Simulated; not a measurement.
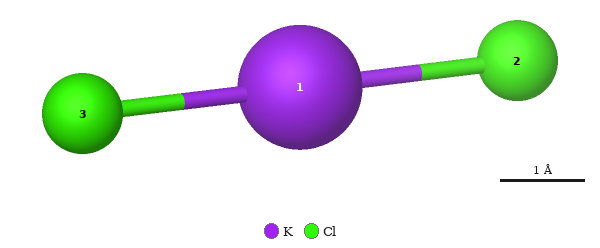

The input geometry (ball-and-stick view, seen at a tilt; atoms are numbered from 1 in the order of the input). Sticks mark near contacts. Bond lengths as drawn: Cl–K 2.87 Å.

Single-point calculation, with input and output: KCl2 (charge −1)

System: KCl2, charge −1.
Method: UKS PBE0-D4/def2-SVP.

The geometry comes from this level: PBE0-D4/def2-TZVPD.

The input
```yaml
crystal:
  periodic: [false, false, false]
  atoms:
    - {symbol: K, position_ang: [0.001687, 0.000406, -0.001093]}
    - {symbol: Cl, position_ang: [1.179690, 1.273686, 2.285957]}
    - {symbol: Cl, position_ang: [-1.181388, -1.274092, -2.284874]}
basis:
  gaussian: {orbitals: def2-SVP}
total_charge: -1
magnetization: {spin_polarized: true, initial_magnetization: 0}
hamiltonian: {xc: pbe0, dispersion: d4}
output: {orbitals: {seedname: orbitals}}
```

Run as:
```bash
dft run in.yaml --threads 4 --pin off --events-out ev --progress --plain --max-ram 3916MiB
```

What the program printed
```
Functional definition: PBE0
  name "PBE0"
  cite "Adamo & Barone, J. Chem. Phys. 110, 6158 (1999) doi:10.1063/1.478522"
  cite "Perdew, Burke & Ernzerhof, Phys. Rev. Lett. 77, 3865 (1996) doi:10.1103/PhysRevLett.77.3865"
  parent pbe
  parameter a = 0.25
  parameter kappa = 0.804
  parameter beta = 0.06672455060314922
  exchange = (1 - a)*pbe_x(kappa = kappa, mu = beta*pi^2/3) + a*exact_x
  correlation = pbe_c(beta = beta)
544 factors; integrals over basis functions are off by at most 2.6e-4 eV
mean field evaluation 1: about -41352.2564 eV, gradient 3.3e0 eV
mean field evaluation 2: about -41352.3167 eV, gradient 3.0e0 eV
mean field evaluation 4: about -41352.3634 eV, gradient 1.8e-1 eV
mean field evaluation 8: about -41352.4049 eV, gradient 3.9e-4 eV
mean field -41352.40490377 eV, -1519.6728505467 hartree, gradient 1.6e-5 eV, S^2 0.000000; 0 other end points of the search recorded, 0 dependent functions left out
reference -41352.40496618 eV, -1519.6728528405 hartree; 27, 27 occupied and 33, 33 virtual orbitals, 544 factors
Total energy: -41352.43746187 eV, -1519.6740470351 hartree
```

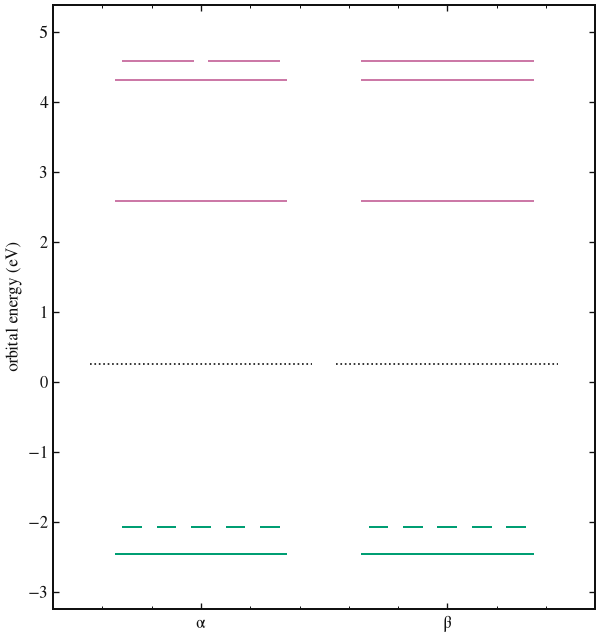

Orbital energies near the frontier for α and β spins; the dotted line parts filled from empty levels, and levels within 0.02 eV of each other stand side by side. α: highest filled −2.08 eV, lowest empty 2.58 eV, 4.66 eV apart; β: highest filled −2.08 eV, lowest empty 2.58 eV, 4.66 eV apart.

Summary

```tsv
quantity	value
outcome	converged
total energy	−41352.4375 eV
mean-field energy	−41352.4050 eV
dispersion energy	−0.0325 eV
SCF solution under orbital rotations	stable
HOMO	−2.08 eV
LUMO	2.58 eV
hardware	4 threads of Arm Neoverse V1, 23 GiB of memory available, shared host
wall time	0.9 s (CPU time 3.2 s)
peak memory	0.35 GiB
```
